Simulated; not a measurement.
# AlH₅SSi₂: single points with varied inputs

Aim: run AlH₅SSi₂ under a spread of inputs, and see what each costs and gives.

Program: an electronic-structure code, Gaussian basis. Level of theory: the settings change from run to run. These are calculated values, not measurements.

### 1 The molecule

The geometry comes from an earlier relaxation with PBE0-D4 in a triple-zeta def2 set; it is a stationary point, not always the lowest conformer.

SMILES `[SiH3][SiH]1[AlH][S]1`, 9 atoms, charge 0, spin multiplicity 1.

Atoms are counted from 1 here; the program's logs count them from 0.

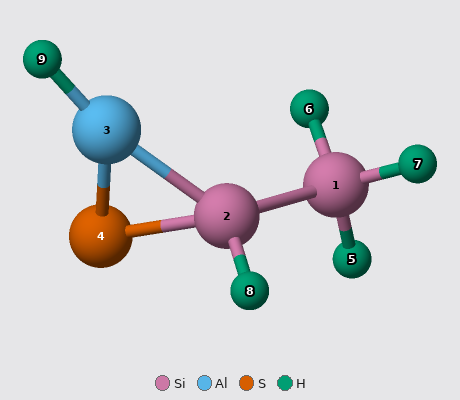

The geometry (silicon pink, aluminium blue, sulfur orange, hydrogen teal); atoms are numbered from 1 in the order of the file.

### 2 r2SCAN/def2-TZVPD

Options: charge -1, multiplicity 2, restricted open-shell orbitals, D3(BJ) with three-body dispersion, the search for lower states set to light.

in.yaml reads:

```yaml
crystal:
  periodic: [false, false, false]
  atoms:
    - {symbol: Si, position_ang: [-0.695110, 1.596505, 0.010464]}
    - {symbol: Si, position_ang: [0.609231, -0.251488, -0.552392]}
    - {symbol: Al, position_ang: [0.901732, -2.134378, 0.778218]}
    - {symbol: S, position_ang: [-0.618970, -2.084409, -0.764300]}
    - {symbol: H, position_ang: [-1.654857, 1.934683, -1.075667]}
    - {symbol: H, position_ang: [-1.458533, 1.283298, 1.247703]}
    - {symbol: H, position_ang: [0.172558, 2.779302, 0.265823]}
    - {symbol: H, position_ang: [1.426781, 0.002545, -1.772800]}
    - {symbol: H, position_ang: [1.405767, -3.172458, 1.845851]}
basis:
  gaussian: {orbitals: def2-TZVPD}
total_charge: -1
magnetization: {spin_polarized: false, initial_magnetization: 1}
hamiltonian: {xc: {name: r2SCAN}, dispersion: d3bjatm}
scf: {lower_state_search: light}
```

Started as:

```sh
> dft run in.yaml --threads 2 --pin off --events-out ev --progress --plain --max-ram 4352MiB
```

Standard output:

```text
Functional definition: r2SCAN
  name "r2SCAN"
  cite "Furness, Kaplan, Ning, Perdew & Sun, J. Phys. Chem. Lett. 11, 8208 (2020) doi:10.1021/acs.jpclett.0c02405"
  cite "Furness, Kaplan, Ning, Perdew & Sun, J. Phys. Chem. Lett. 11, 9248 (2020) doi:10.1021/acs.jpclett.0c03077"
  parent r2scan
  parameter k0 = 0.174
  parameter k1 = 0.065
  parameter a1 = 4.9479
  exchange = r2scan_x(k0 = k0, k1 = k1, a1 = a1)
  correlation = r2scan_c
1362 factors; their error is unknown
mean field evaluation 1: about -33267.3257 eV, gradient 1.6e1 eV
mean field evaluation 2: about -33267.2394 eV, gradient 1.6e1 eV
mean field evaluation 4: about -33268.4772 eV, gradient 1.5e0 eV
mean field evaluation 8: about -33268.4813 eV, gradient 1.4e-1 eV
mean field evaluation 16: about -33268.4672 eV, gradient 4.2e-4 eV
mean field evaluation 32: about -33268.2934 eV, gradient 1.2e0 eV
mean field -33268.46717646 eV, -1222.5936185578 hartree, gradient 2.5e-5 eV, S^2 0.750000; 10 other end points of the search recorded, 0 dependent functions left out
reference -33268.46721565 eV, -1222.5936199981 hartree; 32, 31 occupied and 188, 189 virtual orbitals, 1362 factors
Total energy: -33268.54005960 eV, -1222.5962969641 hartree
```

It took 46 s on 2 threads of Arm Neoverse V1, shared host; peak memory 0.57 GiB.

### 3 r2SCAN/aug-cc-pVDZ

This run has finite nuclei, D4 dispersion, the search for lower states set to full.

Changes to in.yaml since step 2:

```diff
@@ -13,6 +13,5 @@
 basis:
-  gaussian: {orbitals: def2-TZVPD}
-total_charge: -1
-magnetization: {spin_polarized: false, initial_magnetization: 1}
-hamiltonian: {xc: {name: r2SCAN}, dispersion: d3bjatm}
-scf: {lower_state_search: light}
+  gaussian: {orbitals: aug-cc-pVDZ, nuclear_model: gaussian}
+hamiltonian: {xc: {name: r2SCAN}, dispersion: d4}
+scf: {lower_state_search: full}
+output: {forces: true}
```

The command is unchanged.

Standard output:

```text
Functional definition: r2SCAN
  name "r2SCAN"
  cite "Furness, Kaplan, Ning, Perdew & Sun, J. Phys. Chem. Lett. 11, 8208 (2020) doi:10.1021/acs.jpclett.0c02405"
  cite "Furness, Kaplan, Ning, Perdew & Sun, J. Phys. Chem. Lett. 11, 9248 (2020) doi:10.1021/acs.jpclett.0c03077"
  parent r2scan
  parameter k0 = 0.174
  parameter k1 = 0.065
  parameter a1 = 4.9479
  exchange = r2scan_x(k0 = k0, k1 = k1, a1 = a1)
  correlation = r2scan_c
1638 factors; their error is unknown
mean field evaluation 1: about -33264.4241 eV, gradient 2.5e1 eV
mean field evaluation 2: about -33263.1026 eV, gradient 3.2e1 eV
mean field evaluation 4: about -33266.8652 eV, gradient 3.0e0 eV
mean field evaluation 8: about -33266.8919 eV, gradient 8.4e-2 eV
mean field evaluation 16: about -33266.8061 eV, gradient 3.1e-5 eV
mean field -33266.80607137 eV, -1222.5325740718 hartree, gradient 8.3e-6 eV, S^2 0.000000; 0 other end points of the search recorded, 0 dependent functions left out
the calculation of the forces begins
reference -33266.80610210 eV, -1222.5325752010 hartree; 31, 31 occupied and 122, 122 virtual orbitals, 1638 factors
Total energy: -33266.86580229 eV, -1222.5347691427 hartree
Atom 0 at    -0.695110     1.596505     0.010464 Å, force     0.028000    -0.040493    -0.007096 eV/Å
Atom 1 at     0.609231    -0.251488    -0.552392 Å, force     0.222060     0.432230     0.085939 eV/Å
Atom 2 at     0.901732    -2.134378     0.778218 Å, force     0.340409    -0.109475     0.387272 eV/Å
Atom 3 at    -0.618970    -2.084409    -0.764300 Å, force    -0.587212    -0.398305    -0.377028 eV/Å
Atom 4 at    -1.654857     1.934683    -1.075667 Å, force    -0.126169     0.041315    -0.144758 eV/Å
Atom 5 at    -1.458533     1.283298     1.247703 Å, force    -0.099258    -0.039298     0.155764 eV/Å
Atom 6 at     0.172558     2.779302     0.265823 Å, force     0.112860     0.151831     0.030459 eV/Å
Atom 7 at     1.426781     0.002545    -1.772800 Å, force     0.100756     0.014766    -0.170488 eV/Å
Atom 8 at     1.405767    -3.172458     1.845851 Å, force     0.008553    -0.052572     0.039935 eV/Å
Dipole moment:     0.279806     0.007604     0.262734 e Å
```

It took 11 s on 2 threads of Arm Neoverse V1, shared host.

Largest force 0.804 eV/Å, dipole 1.84 D.

### 4 CAM-B3LYP/aug-pcseg-2

This run has atoms shaken by 0.15 Å, relativity set to none.

in.yaml reads:

```yaml
crystal:
  periodic: [false, false, false]
  atoms:
    - {symbol: Si, position_ang: [-0.772461, 1.426341, 0.072724]}
    - {symbol: Si, position_ang: [0.399376, -0.155000, -0.524284]}
    - {symbol: Al, position_ang: [0.847806, -2.403826, 0.666038]}
    - {symbol: S, position_ang: [-0.481005, -2.175013, -0.784344]}
    - {symbol: H, position_ang: [-1.635687, 1.858038, -1.362577]}
    - {symbol: H, position_ang: [-1.435819, 1.385273, 1.150513]}
    - {symbol: H, position_ang: [0.263458, 2.885542, 0.089480]}
    - {symbol: H, position_ang: [1.521762, 0.134425, -1.665274]}
    - {symbol: H, position_ang: [1.574719, -3.016171, 2.094173]}
basis:
  gaussian: {orbitals: aug-pcseg-2}
hamiltonian: {xc: {name: CAM-B3LYP}, pseudopotentials: {relativity: none}}
output: {forces: true}
```

The command is unchanged.

Standard output:

```text
Functional definition: CAM-B3LYP
  name "CAM-B3LYP"
  cite "Yanai, Tew & Handy, Chem. Phys. Lett. 393, 51 (2004) doi:10.1016/j.cplett.2004.06.011"
  cite "Iikura, Tsuneda, Yanai & Hirao, J. Chem. Phys. 115, 3540 (2001) doi:10.1063/1.1383587"
  cite "Becke, Phys. Rev. A 38, 3098 (1988) doi:10.1103/PhysRevA.38.3098"
  cite "Lee, Yang & Parr, Phys. Rev. B 37, 785 (1988) doi:10.1103/PhysRevB.37.785"
  cite "Vosko, Wilk & Nusair, Can. J. Phys. 58, 1200 (1980) doi:10.1139/p80-159"
  parameter alpha = 0.19
  parameter beta = 0.46
  parameter omega = 0.33/bohr
  parameter ac = 0.81
  # Exact exchange under (alpha + beta erf(omega r))/r, Becke's under what is left of 1/r.
  exchange = (1 - alpha - beta)*b88_x + beta*b88_x_sr(omega) + alpha*exact_x + beta*exact_x_lr(omega)
  correlation = (1 - ac)*vwn5_c + ac*lyp_c
1652 factors; their error is unknown
646 factors; integrals over basis functions are off by at most 3.4e-5 eV
mean field evaluation 1: about -33266.8381 eV, gradient 2.2e1 eV
mean field evaluation 2: about -33267.4646 eV, gradient 2.0e1 eV
mean field evaluation 4: about -33268.5726 eV, gradient 9.7e-1 eV
mean field evaluation 8: about -33268.6851 eV, gradient 2.2e-1 eV
mean field evaluation 16: about -33268.6852 eV, gradient 1.7e-4 eV
mean field -33268.68524614 eV, -1222.6016324708 hartree, gradient 4.3e-5 eV, S^2 0.000000; 0 other end points of the search recorded, 0 dependent functions left out
the calculation of the forces begins
reference -33268.68543237 eV, -1222.6016393145 hartree; 31, 31 occupied and 284, 284 virtual orbitals, 1652 factors
Total energy: -33268.68543237 eV, -1222.6016393145 hartree
Atom 0 at    -0.772461     1.426341     0.072724 Å, force     1.293619     6.785514    -6.903984 eV/Å
Atom 1 at     0.399376    -0.155000    -0.524284 Å, force     5.313826    -4.553361    -0.953417 eV/Å
Atom 2 at     0.847806    -2.403826     0.666038 Å, force     2.834136     1.502355     3.514047 eV/Å
Atom 3 at    -0.481005    -2.175013    -0.784344 Å, force    -2.845301    -0.293076    -2.899442 eV/Å
Atom 4 at    -1.635687     1.858038    -1.362577 Å, force     0.743763    -0.560127     2.336375 eV/Å
Atom 5 at    -1.435819     1.385273     1.150513 Å, force    -3.399164    -0.318739     5.129848 eV/Å
Atom 6 at     0.263458     2.885542     0.089480 Å, force    -1.476114    -2.495595     0.175536 eV/Å
Atom 7 at     1.521762     0.134425    -1.665274 Å, force    -1.671967    -0.226798     1.168070 eV/Å
Atom 8 at     1.574719    -3.016171     2.094173 Å, force    -0.792799     0.159826    -1.567033 eV/Å
Dipole moment:     0.109359    -0.443288     0.311703 e Å
```

Run time: 22 s. Hardware: 2 threads of Arm Neoverse V1, shared host; peak memory 1.6 GiB.

Largest force 9.766 eV/Å, dipole 2.66 D.

### 5 CCSD(T)/cc-pVDZ

This run has atoms shaken by 0.15 Å, finite nuclei, a point charge of 0.50 e beside it.

in.yaml reads:

```yaml
crystal:
  periodic: [false, false, false]
  atoms:
    - {symbol: Si, position_ang: [-0.690468, 1.638570, -0.278259]}
    - {symbol: Si, position_ang: [0.629829, 0.084429, -0.493672]}
    - {symbol: Al, position_ang: [0.870807, -1.969757, 0.715621]}
    - {symbol: S, position_ang: [-0.845440, -2.141175, -0.768810]}
    - {symbol: H, position_ang: [-1.539106, 1.639498, -1.192042]}
    - {symbol: H, position_ang: [-1.578921, 1.426845, 1.571025]}
    - {symbol: H, position_ang: [0.470564, 2.891727, 0.273038]}
    - {symbol: H, position_ang: [1.472965, 0.067696, -1.660955]}
    - {symbol: H, position_ang: [1.537815, -3.226877, 1.870616]}
basis:
  gaussian: {orbitals: cc-pVDZ, nuclear_model: gaussian, point_charges: [{charge: 0.50, position_ang: [4.544, 0.537, -0.064]}]}
hamiltonian: {xc: {name: HF}}
correlation: {method: ccsd_t}
```

The command is unchanged.

Standard output:

```text
Functional definition: HF
  name "HF"
  cite "Fock, Z. Phys. 61, 126 (1930) doi:10.1007/BF01340294"
  parent pbe
  exchange = exact_x
  correlation = 0
955 factors; integrals over basis functions are off by at most 1.2e-3 eV
mean field evaluation 1: about -33196.9157 eV, gradient 2.2e1 eV
mean field evaluation 2: about -33196.9645 eV, gradient 2.2e1 eV
mean field evaluation 4: about -33199.4107 eV, gradient 3.3e0 eV
mean field evaluation 8: about -33199.4850 eV, gradient 1.6e-1 eV
mean field evaluation 16: about -33198.6460 eV, gradient 1.4e1 eV
mean field evaluation 32: about -33179.7020 eV, gradient 9.8e0 eV
mean field -33199.48524019 eV, -1220.0585791576 hartree, gradient 1.9e-6 eV, S^2 0.000000; 0 other end points of the search recorded, 0 dependent functions left out
20 core orbitals not correlated: weight in the atoms' cores, before any rotation towards them, 1.000 or more for the frozen orbitals, at most 0.000 for the correlated occupied ones
reference -33199.48524019 eV, -1220.0585791576 hartree; 11, 11 occupied and 66, 66 virtual orbitals, 955 factors
second order -10.92652837 eV of doubles, -0.00000000 eV of singles
cycle   1  -11.99458135 eV  change    -1.1e0 eV  update   1.3e-1
cycle   2  -12.51831179 eV  change   -5.2e-1 eV  update   4.9e-2
cycle   3  -12.70362549 eV  change   -1.9e-1 eV  update   3.1e-2
cycle   4  -12.69846167 eV  change    5.2e-3 eV  update   8.5e-3
cycle   5  -12.69590557 eV  change    2.6e-3 eV  update   3.5e-3
cycle   6  -12.69588913 eV  change    1.6e-5 eV  update   1.5e-3
cycle   7  -12.69559172 eV  change    3.0e-4 eV  update   6.0e-4
cycle   8  -12.69570282 eV  change   -1.1e-4 eV  update   2.6e-4
cycle   9  -12.69578789 eV  change   -8.5e-5 eV  update   9.6e-5
cycle  10  -12.69574463 eV  change    4.3e-5 eV  update   3.9e-5
cycle  11  -12.69574261 eV  change    2.0e-6 eV  update   1.9e-5
perturbative correction -0.55127543 eV, -0.0202589985 hartree
Total energy: -33212.73225823 eV, -1220.5453980915 hartree
```

It took 4 s on 2 threads of Arm Neoverse V1, shared host.

T1 0.023.

### 6 PBEsol/def2-mTZVP

Options: unrestricted orbitals, a grid of angular degree 47, D3(BJ) dispersion, high accuracy, the search for lower states set to light.

in.yaml reads:

```yaml
crystal:
  periodic: [false, false, false]
  atoms:
    - {symbol: Si, position_ang: [-0.695110, 1.596505, 0.010464]}
    - {symbol: Si, position_ang: [0.609231, -0.251488, -0.552392]}
    - {symbol: Al, position_ang: [0.901732, -2.134378, 0.778218]}
    - {symbol: S, position_ang: [-0.618970, -2.084409, -0.764300]}
    - {symbol: H, position_ang: [-1.654857, 1.934683, -1.075667]}
    - {symbol: H, position_ang: [-1.458533, 1.283298, 1.247703]}
    - {symbol: H, position_ang: [0.172558, 2.779302, 0.265823]}
    - {symbol: H, position_ang: [1.426781, 0.002545, -1.772800]}
    - {symbol: H, position_ang: [1.405767, -3.172458, 1.845851]}
basis:
  gaussian: {orbitals: def2-mTZVP, final_grid: {core_spheres: 20, valence_spheres: 16, degree: 47}}
magnetization: {spin_polarized: true, initial_magnetization: 0}
hamiltonian: {xc: {name: PBEsol}, dispersion: d3bj}
accuracy: high
scf: {lower_state_search: light}
output: {forces: true}
```

Same command.

Standard output:

```text
Functional definition: PBEsol
  name "PBEsol"
  cite "Perdew et al., Phys. Rev. Lett. 100, 136406 (2008) doi:10.1103/PhysRevLett.100.136406"
  cite "Perdew, Burke & Ernzerhof, Phys. Rev. Lett. 77, 3865 (1996) doi:10.1103/PhysRevLett.77.3865"
  parent pbesol
  exchange = pbesol_x
  correlation = pbesol_c
2063 factors; integrals over basis functions are off by at most 7.6e-9 eV
mean field evaluation 1: about -33190.5252 eV, gradient 1.8e1 eV
mean field evaluation 2: about -33185.3432 eV, gradient 3.3e1 eV
mean field evaluation 4: about -33193.0769 eV, gradient 3.3e0 eV
mean field evaluation 8: about -33193.1344 eV, gradient 8.1e-2 eV
mean field evaluation 16: about -33193.1344 eV, gradient 7.6e-6 eV
mean field -33193.13441118 eV, -1219.8251904964 hartree, gradient 2.0e-8 eV, S^2 0.000000; 0 other end points of the search recorded, 0 dependent functions left out
the calculation of the forces begins
reference -33193.13441577 eV, -1219.8251906650 hartree; 31, 31 occupied and 72, 72 virtual orbitals, 2063 factors
Total energy: -33193.25915664 eV, -1219.8297748075 hartree
Atom 0 at    -0.695110     1.596505     0.010464 Å, force     0.155826    -0.170939    -0.070740 eV/Å
Atom 1 at     0.609231    -0.251488    -0.552392 Å, force    -0.031460     0.280493     0.160487 eV/Å
Atom 2 at     0.901732    -2.134378     0.778218 Å, force     0.095156     0.072061     0.041283 eV/Å
Atom 3 at    -0.618970    -2.084409    -0.764300 Å, force    -0.269709    -0.252445    -0.161997 eV/Å
Atom 4 at    -1.654857     1.934683    -1.075667 Å, force    -0.162229     0.060979    -0.172255 eV/Å
Atom 5 at    -1.458533     1.283298     1.247703 Å, force    -0.124518    -0.043875     0.200241 eV/Å
Atom 6 at     0.172558     2.779302     0.265823 Å, force     0.132511     0.194705     0.046510 eV/Å
Atom 7 at     1.426781     0.002545    -1.772800 Å, force     0.141180     0.032870    -0.202452 eV/Å
Atom 8 at     1.405767    -3.172458     1.845851 Å, force     0.063243    -0.173849     0.158923 eV/Å
Dipole moment:     0.297121     0.030071     0.279837 e Å
```

It took 8.5 s on 2 threads of Arm Neoverse V1, shared host.

Largest force 0.403 eV/Å, dipole 1.97 D, ⟨S²⟩ 0.000.

### 7 r2SCAN0/aug-pcseg-2

Options: D3(BJ) with three-body dispersion.

Changes to in.yaml since step 6:

```diff
@@ -13,7 +13,3 @@
 basis:
-  gaussian: {orbitals: def2-mTZVP, final_grid: {core_spheres: 20, valence_spheres: 16, degree: 47}}
-magnetization: {spin_polarized: true, initial_magnetization: 0}
-hamiltonian: {xc: {name: PBEsol}, dispersion: d3bj}
-accuracy: high
-scf: {lower_state_search: light}
-output: {forces: true}
+  gaussian: {orbitals: aug-pcseg-2}
+hamiltonian: {xc: {name: r2SCAN0}, dispersion: d3bjatm}
```

Launched as before.

Standard output:

```text
Functional definition: r2SCAN0
  name "r2SCAN0"
  cite "Bursch, Neugebauer, Ehlert & Grimme, J. Chem. Phys. 156, 134105 (2022) doi:10.1063/5.0086040"
  cite "Furness, Kaplan, Ning, Perdew & Sun, J. Phys. Chem. Lett. 11, 8208 (2020) doi:10.1021/acs.jpclett.0c02405"
  cite "Furness, Kaplan, Ning, Perdew & Sun, J. Phys. Chem. Lett. 11, 9248 (2020) doi:10.1021/acs.jpclett.0c03077"
  parent r2scan
  parameter a = 0.25
  parameter k0 = 0.174
  parameter k1 = 0.065
  parameter a1 = 4.9479
  exchange = (1 - a)*r2scan_x(k0 = k0, k1 = k1, a1 = a1) + a*exact_x
  correlation = r2scan_c
1662 factors; their error is unknown
mean field evaluation 1: about -33266.0172 eV, gradient 2.3e1 eV
mean field evaluation 2: about -33266.0905 eV, gradient 2.4e1 eV
mean field evaluation 4: about -33267.7276 eV, gradient 1.8e0 eV
mean field evaluation 8: about -33267.7320 eV, gradient 4.0e-2 eV
mean field evaluation 16: about -33267.8889 eV, gradient 3.4e-5 eV
mean field -33267.88889533 eV, -1222.5723671185 hartree, gradient 3.4e-5 eV, S^2 0.000000; 0 other end points of the search recorded, 0 dependent functions left out
reference -33267.88891721 eV, -1222.5723679223 hartree; 31, 31 occupied and 284, 284 virtual orbitals, 1662 factors
Total energy: -33267.98016115 eV, -1222.5757210754 hartree
```

Run time: 17 s. Hardware: 2 threads of Arm Neoverse V1, shared host; peak memory 0.87 GiB.

### 8 r2SCAN50/6-31++G**

This run has multiplicity 3, high accuracy, the search for lower states set to light.

Changes to in.yaml since step 7:

```diff
@@ -13,3 +13,7 @@
 basis:
-  gaussian: {orbitals: aug-pcseg-2}
-hamiltonian: {xc: {name: r2SCAN0}, dispersion: d3bjatm}
+  gaussian: {orbitals: "6-31++G**"}
+magnetization: {spin_polarized: true, initial_magnetization: 2}
+hamiltonian: {xc: {name: r2SCAN50}}
+accuracy: high
+scf: {lower_state_search: light}
+output: {forces: true}
```

Same command.

Standard output:

```text
Functional definition: r2SCAN50
  name "r2SCAN50"
  cite "Bursch, Neugebauer, Ehlert & Grimme, J. Chem. Phys. 156, 134105 (2022) doi:10.1063/5.0086040"
  cite "Furness, Kaplan, Ning, Perdew & Sun, J. Phys. Chem. Lett. 11, 8208 (2020) doi:10.1021/acs.jpclett.0c02405"
  cite "Furness, Kaplan, Ning, Perdew & Sun, J. Phys. Chem. Lett. 11, 9248 (2020) doi:10.1021/acs.jpclett.0c03077"
  parent r2scan
  parameter a = 0.5
  parameter k0 = 0.174
  parameter k1 = 0.065
  parameter a1 = 4.9479
  exchange = (1 - a)*r2scan_x(k0 = k0, k1 = k1, a1 = a1) + a*exact_x
  correlation = r2scan_c
2439 factors; integrals over basis functions are off by at most 4.0e-9 eV
mean field evaluation 1: about -33259.5986 eV, gradient 1.2e1 eV
mean field evaluation 2: about -33260.4493 eV, gradient 8.8e0 eV
mean field evaluation 4: about -33261.1311 eV, gradient 1.2e0 eV
mean field evaluation 8: about -33261.3817 eV, gradient 5.9e-1 eV
mean field evaluation 16: about -33261.5416 eV, gradient 5.7e-2 eV
mean field evaluation 32: about -33261.5417 eV, gradient 2.2e-5 eV
mean field -33261.54170427 eV, -1222.3391121490 hartree, gradient 8.3e-8 eV, S^2 2.015153; 4 other end points of the search recorded, 0 dependent functions left out
the calculation of the forces begins
reference -33261.54171315 eV, -1222.3391124754 hartree; 32, 30 occupied and 90, 92 virtual orbitals, 2439 factors
Total energy: -33261.54171315 eV, -1222.3391124754 hartree
Atom 0 at    -0.695110     1.596505     0.010464 Å, force    -0.210244     0.377413     0.485334 eV/Å
Atom 1 at     0.609231    -0.251488    -0.552392 Å, force    -1.174289    -0.095915    -1.489371 eV/Å
Atom 2 at     0.901732    -2.134378     0.778218 Å, force     0.714335    -1.627623     1.505440 eV/Å
Atom 3 at    -0.618970    -2.084409    -0.764300 Å, force     0.257292     1.347192    -0.459837 eV/Å
Atom 4 at    -1.654857     1.934683    -1.075667 Å, force     0.226253    -0.145642     0.035047 eV/Å
Atom 5 at    -1.458533     1.283298     1.247703 Å, force     0.152918     0.003432    -0.231154 eV/Å
Atom 6 at     0.172558     2.779302     0.265823 Å, force    -0.087367    -0.196726    -0.068920 eV/Å
Atom 7 at     1.426781     0.002545    -1.772800 Å, force     0.046697    -0.036647     0.270912 eV/Å
Atom 8 at     1.405767    -3.172458     1.845851 Å, force     0.074403     0.374516    -0.047451 eV/Å
Dipole moment:     0.149105     0.552858    -0.019779 e Å
```

Run time: 61 s. Hardware: 2 threads of Arm Neoverse V1, shared host; peak memory 0.99 GiB.

Largest force 2.329 eV/Å, dipole 2.75 D, ⟨S²⟩ 2.015.

[end of part 1 of 2]
